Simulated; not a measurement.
**Single-point calculation of InAs (part 1 of 2)**

- system: InAs (P6₃mc, 48 atoms in the cell)
- method: DFT PBE, scalar-relativistic, plane waves, PAW, no spin polarisation

The structure derives from a Materials Project entry.

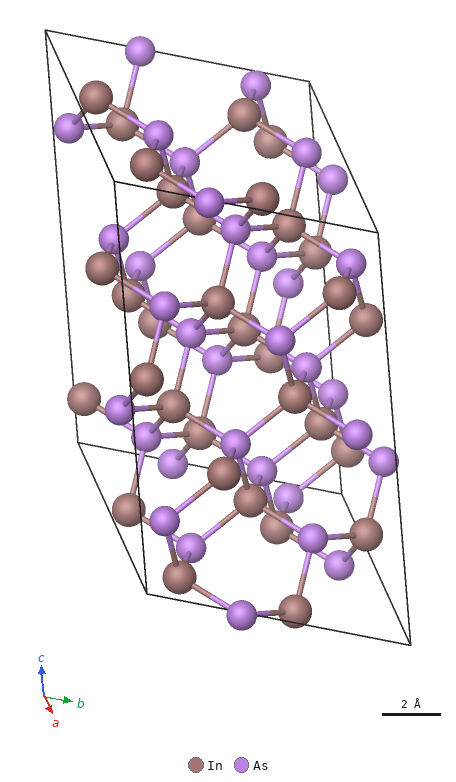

**Figure 1.** The structure (ball-and-stick view of the cell of the calculation, seen at an oblique angle). An atom can appear more than once, as a periodic image. Near neighbours in the periodic cell (some may lie outside the picture): In has 4 As at 2.64 to 2.65 Å; As has 4 In at 2.64 to 2.65 Å.

Input file
```yaml
crystal:
  lattice:
    - [-6.4671, 3.733782, 7.088786]
    - [6.4671, -3.733782, 7.088786]
    - [6.4671, 11.201345, -7.088785]
  atoms:
    - { symbol: In, position: [0.416961, 0.083627, 0.0] }
    - { symbol: In, position: [0.916961, 0.583627, 0.0] }
    - { symbol: In, position: [0.750294, 0.91696, 0.166667] }
    - { symbol: In, position: [0.250294, 0.41696, 0.166667] }
    - { symbol: In, position: [0.083628, 0.750294, 0.333333] }
    - { symbol: In, position: [0.583628, 0.250294, 0.333333] }
    - { symbol: In, position: [0.416961, 0.583627, 0.5] }
    - { symbol: In, position: [0.916961, 0.083627, 0.5] }
    - { symbol: In, position: [0.750294, 0.41696, 0.666667] }
    - { symbol: In, position: [0.250294, 0.91696, 0.666667] }
    - { symbol: In, position: [0.083628, 0.250294, 0.833333] }
    - { symbol: In, position: [0.583628, 0.750294, 0.833333] }
    - { symbol: In, position: [0.833627, 0.166961, 0.0] }
    - { symbol: In, position: [0.333627, 0.666961, 0.0] }
    - { symbol: In, position: [0.16696, 0.000294, 0.166667] }
    - { symbol: In, position: [0.66696, 0.500294, 0.166667] }
    - { symbol: In, position: [0.500294, 0.833628, 0.333333] }
    - { symbol: In, position: [0.000294, 0.333628, 0.333333] }
    - { symbol: In, position: [0.833627, 0.666961, 0.5] }
    - { symbol: In, position: [0.333627, 0.166961, 0.5] }
    - { symbol: In, position: [0.16696, 0.500294, 0.666667] }
    - { symbol: In, position: [0.66696, 0.000294, 0.666667] }
    - { symbol: In, position: [0.500294, 0.333628, 0.833333] }
    - { symbol: In, position: [0.000294, 0.833628, 0.833333] }
    - { symbol: As, position: [0.604123, 0.270789, 0.0] }
    - { symbol: As, position: [0.104123, 0.770789, 0.0] }
    - { symbol: As, position: [0.937456, 0.104122, 0.166667] }
    - { symbol: As, position: [0.437456, 0.604122, 0.166667] }
    - { symbol: As, position: [0.27079, 0.937456, 0.333333] }
    - { symbol: As, position: [0.77079, 0.437456, 0.333333] }
    - { symbol: As, position: [0.604123, 0.770789, 0.5] }
    - { symbol: As, position: [0.104123, 0.270789, 0.5] }
    - { symbol: As, position: [0.937456, 0.604122, 0.666667] }
    - { symbol: As, position: [0.437456, 0.104122, 0.666667] }
    - { symbol: As, position: [0.27079, 0.437456, 0.833333] }
    - { symbol: As, position: [0.77079, 0.937456, 0.833333] }
    - { symbol: As, position: [0.020789, 0.354123, 0.0] }
    - { symbol: As, position: [0.520789, 0.854123, 0.0] }
    - { symbol: As, position: [0.354122, 0.187456, 0.166667] }
    - { symbol: As, position: [0.854122, 0.687456, 0.166667] }
    - { symbol: As, position: [0.687456, 0.02079, 0.333333] }
    - { symbol: As, position: [0.187456, 0.52079, 0.333333] }
    - { symbol: As, position: [0.020789, 0.854123, 0.5] }
    - { symbol: As, position: [0.520789, 0.354123, 0.5] }
    - { symbol: As, position: [0.354122, 0.687456, 0.666667] }
    - { symbol: As, position: [0.854122, 0.187456, 0.666667] }
    - { symbol: As, position: [0.687456, 0.52079, 0.833333] }
    - { symbol: As, position: [0.187456, 0.02079, 0.833333] }
basis:
  ecutwfc: 420
  fft_grid_basis: typed
kpoints:
  mp_grid: { grid: [1, 1, 1] }
hamiltonian:
  xc: pbe
  pseudopotentials: { kind: paw }
scf:
  occupations: { method: gaussian, width: 0.05 }
output:
  forces: true
  stress: false
  eigenvalues: true
  bader: false
  write_density: true
  volumetric_format: npy
```

Command:
```bash
dft run input.yaml --threads 8 --pin off --max-ram 16384MiB --backend cpu --events-out ev --progress --plain --runs-dir out
```

Output
```
Warning: the atoms were moved onto the symmetric positions of the space group found under crystal.symmetry.tolerance 1.0e-5 (fractional; no operation is sought that the atoms, as they stand in a round, miss by more than twice it, and no atom is moved by as much as it), and the run uses the moved positions. Before a round's move an operation carried an atom to 1.66e-5 Å from where it should land, the largest such distance. Atom 2 (counting from 0) moved farthest, by 8.30e-6 Å; the longest move in fractions of the cell, of whichever atom, is 0.05 of the tolerance, in 1 round. To run the atoms as typed, lower crystal.symmetry.tolerance until the operations that they miss are no longer found, or set crystal.symmetry.detect: false (a key that needs symmetry detection or time reversal refuses this as the deck is read). The positions used, in the order of the run's atom list: position: [0.416961, 0.083627, 0.0]; position: [0.916961, 0.583627, 0.0]; position: [0.7502943333333334, 0.9169603333333334, 0.16666666666666666]; position: [0.25029433333333334, 0.4169603333333333, 0.16666666666666666]; position: [0.08362766666666666, 0.7502936666666666, 0.33333333333333337]; position: [0.5836276666666667, 0.2502936666666667, 0.33333333333333337]; position: [0.416961, 0.583627, 0.5]; position: [0.916961, 0.083627, 0.5]; position: [0.7502943333333334, 0.4169603333333333, 0.6666666666666666]; position: [0.25029433333333334, 0.9169603333333334, 0.6666666666666666]; position: [0.08362766666666666, 0.2502936666666667, 0.8333333333333334]; position: [0.5836276666666667, 0.7502936666666666, 0.8333333333333334]; position: [0.833627, 0.166961, 0.0]; position: [0.333627, 0.666961, 0.0]; position: [0.16696033333333335, 0.0002943333333333529, 0.16666666666666666]; position: [0.6669603333333334, 0.5002943333333333, 0.16666666666666666]; position: [0.5002936666666666, 0.8336276666666667, 0.33333333333333337]; position: [0.0002936666666667024, 0.33362766666666666, 0.33333333333333337]; position: [0.833627, 0.666961, 0.5]; position: [0.333627, 0.166961, 0.5]; position: [0.16696033333333335, 0.5002943333333333, 0.6666666666666666]; position: [0.6669603333333334, 0.0002943333333333529, 0.6666666666666666]; position: [0.5002936666666666, 0.33362766666666666, 0.8333333333333334]; position: [0.0002936666666667024, 0.8336276666666667, 0.8333333333333334]; position: [0.604123, 0.270789, 0.0]; position: [0.104123, 0.770789, 0.0]; position: [0.9374563333333333, 0.10412233333333332, 0.16666666666666666]; position: [0.43745633333333334, 0.6041223333333333, 0.16666666666666666]; position: [0.27078966666666665, 0.9374556666666667, 0.33333333333333337]; position: [0.7707896666666666, 0.43745566666666663, 0.33333333333333337]; position: [0.604123, 0.770789, 0.5]; position: [0.104123, 0.270789, 0.5]; position: [0.9374563333333333, 0.6041223333333333, 0.6666666666666666]; position: [0.43745633333333334, 0.10412233333333332, 0.6666666666666666]; position: [0.27078966666666665, 0.43745566666666663, 0.8333333333333334]; position: [0.7707896666666666, 0.9374556666666667, 0.8333333333333334]; position: [0.020789, 0.354123, 0.0]; position: [0.520789, 0.854123, 0.0]; position: [0.3541223333333333, 0.18745633333333334, 0.16666666666666666]; position: [0.8541223333333333, 0.6874563333333333, 0.16666666666666666]; position: [0.6874556666666667, 0.020789666666666637, 0.33333333333333337]; position: [0.18745566666666666, 0.5207896666666666, 0.33333333333333337]; position: [0.020789, 0.854123, 0.5]; position: [0.520789, 0.354123, 0.5]; position: [0.3541223333333333, 0.6874563333333333, 0.6666666666666666]; position: [0.8541223333333333, 0.18745633333333334, 0.6666666666666666]; position: [0.6874556666666667, 0.5207896666666666, 0.8333333333333334]; position: [0.18745566666666666, 0.020789666666666637, 0.8333333333333334]; The lattice was moved too: crystal.lattice keeps the space group found at crystal.symmetry.tolerance 1.0e-5 only nearly: the operation that it misses by the most changes a squared length by the fraction 1.60e-7. The run uses the lattice that is a stretch of the typed one, with no rotation, onto the one that keeps every operation to a double's rounding (on a very oblique basis the stretch itself rounds by more); the deck's lattice vector that moved farthest moved by 5.87e-7 Å. To run the lattice as typed, set crystal.symmetry.tolerance under 4.29e-8, the least fraction by which an operation that the lattice misses changes a squared length (the same key also sets how far an atom may lie from its image, so lowering it can lose operations that the atoms keep only within it), or set crystal.symmetry.detect: false, as for the atoms. crystal.lattice made exact, in Å and degrees: [[-6.467100096944079, 3.733781832087937, 7.088785999999996], [6.467099822911416, -3.733782306726417, 7.088785999999993], [6.467100016799598, 11.201345306726441, -7.088785499999994]]. Pasted over the deck's crystal.lattice, beside positions in fractional coordinates, it runs the same cell (given as lengths and angles, that cell in the form's own orientation, a rigid turn of the misfit's size from the one run here, for which a checkpoint.post_process_only pass over this run's state can be refused: where this run relaxes nothing, give such a pass this deck's own crystal.lattice, as typed; behind a relaxation, as crystal.lattice, the state's own cell, identity.cell in its checkpoint.json), and a matrix so pasted ends this notice, except on a very skew basis of the lattice, where the rounding of the pasted numbers themselves can read as a misfit: the cell is then moved again, and that move is told again. The lattice as run is in this notice's lattice.as_run_ang field (Run.prep()["deck_notices"] in Python, the deck_notice line of an events file, deck_notices of dft run --dry-run=json, or deck_notices in record.json in the deck's checkpoint.write directory).
Engine: dft, x86_64-unknown-linux-gnu
Pseudopotentials: kind: paw
Pseudopotential: In, paw, valence charge 13, recommended cutoff 420 eV (normal), In.paw
Pseudopotential: As, paw, valence charge 15, recommended cutoff 420 eV (normal), As.paw
Functional definition: PBE
  parameter kappa = 0.804
  parameter beta = 0.06672455060314922
  exchange = pbe_x(kappa = kappa, mu = beta*pi^2/3)
  correlation = pbe_c(beta = beta)
Crystal: 48 atoms, lattice volume = 1369.369 Å³
Basis set: ecut = 420 eV, 26801 PW (Γ), exchange–correlation on 144×144×200 points (8 copies of the dense FFT grid, shifted against one another)
Bands: 404, of which v1, the nominal top of the filled ones, is band 336 counted from 1 (335 counted from 0)
Symmetry: 48 space group operations
Space group: P63mc (ITA 186), of the structure as read, at distance tolerance 1.1e-4 Å
k-points: 1
Non-local potential: In, projectors of the file, l = 0: 2, l = 1: 2, l = 2: 2, l = 3: 2
Non-local potential: As, projectors of the file, l = 0: 2, l = 1: 2, l = 2: 3, l = 3: 1
PAW form: soft (Blöchl's): semilocal exchange-correlation on the pseudo side does not see the compensation charge
PAW one-centre angular grid: In, 590 points (default); XC on 64 Gauss nodes
PAW one-centre angular grid: As, 590 points (default); XC on 64 Gauss nodes
Initial density: superposition of atomic densities (neutral atoms: chi_scale 0, normalization atom), corrected by the library's trained network
Initial wavefunctions: pseudopotential atomic-orbital guess
Functional: x = pbe(κ = 0.804, μ = 0.2195149727645171), c = pbe(β = 0.06672455060314922)
SCF iter   1: F=—  HF=-250905.893421 eV  |F-HF|=—  |Δ(HF+E_count)|=         —  Δρ=3.29e-3  dr2=3.15e-1  ethr=1.77e-3  ⟨swp⟩=6.0  Hψ=1515  notcnv=0  defer=13
preconditioner: auto → LDOS  [insulator: Δε(μ)=0.643 eV  Ē_g=13.774 eV  σ=0.050 eV  W_gap=0.50  n_scr=316 (ndim 8)  ℏωp=20.9 eV  f_vac=0.106  D(μ)=45.65/eV (n_scr^D=330)  ε∞_Penn≈3.3  β→1.0]
SCF iter   2: F=—  HF=-250905.774641 eV  |F-HF|=—  |Δ(HF+E_count)|=   1.19e-1  Δρ=1.58e-3  dr2=3.13e-2  ethr=4.69e-5  ⟨swp⟩=2.0  Hψ=688  notcnv=0  defer=61
SCF iter   3: F=—  HF=-250905.783897 eV  |F-HF|=—  |Δ(HF+E_count)|=   9.26e-3  Δρ=9.46e-4  dr2=1.54e-2  ethr=4.66e-6  ⟨swp⟩=2.0  Hψ=560  notcnv=0  defer=61
SCF iter   4: F=—  HF=-250905.780230 eV  |F-HF|=—  |Δ(HF+E_count)|=   3.67e-3  Δρ=2.66e-4  dr2=1.46e-3  ethr=2.29e-6  ⟨swp⟩=2.0  Hψ=558  notcnv=0  defer=61
SCF iter   5: F=—  HF=-250905.780013 eV  |F-HF|=—  |Δ(HF+E_count)|=   2.17e-4  Δρ=9.14e-5  dr2=1.51e-4  ethr=2.18e-7  ⟨swp⟩=2.0  Hψ=560  notcnv=0  defer=61
SCF iter   6: F=—  HF=-250905.779833 eV  |F-HF|=—  |Δ(HF+E_count)|=   1.80e-4  Δρ=2.48e-5  dr2=8.95e-6  ethr=2.25e-8  ⟨swp⟩=2.0  Hψ=560  notcnv=0  defer=61
SCF iter   7: F=—  HF=-250905.780488 eV  |F-HF|=—  |Δ(HF+E_count)|=   6.55e-4  Δρ=5.44e-6  dr2=3.91e-7  ethr=1.33e-9  ⟨swp⟩=2.0  Hψ=560  notcnv=0  defer=61
SCF iter   8: F=-250905.780489 eV  HF=-250905.780489 eV  |F-HF|=3.43e-8  |Δ(HF+E_count)|=   1.32e-7  Δρ=1.47e-6  dr2=2.28e-8  ethr=1.49e-11  ⟨swp⟩=11.0  Hψ=2040  notcnv=0
SCF 1 converged in 8 iterations: F = -250905.780489 eV  dr2 = 2.28e-8
  greatest PAW one-centre occupation: 0.999 electrons in one spin orbital (limit 2), on the As atom at site 47 (counted from 0), in its partial waves of l = 2
```

The run behind this (48 atoms in its input) took 8.3 s (wall time) on 8 threads of Intel Xeon Platinum 8259CL (Skylake/Cascade Lake), with a peak memory of 1.9 GiB. The host was shared, so the time is rough. The program was a development build.
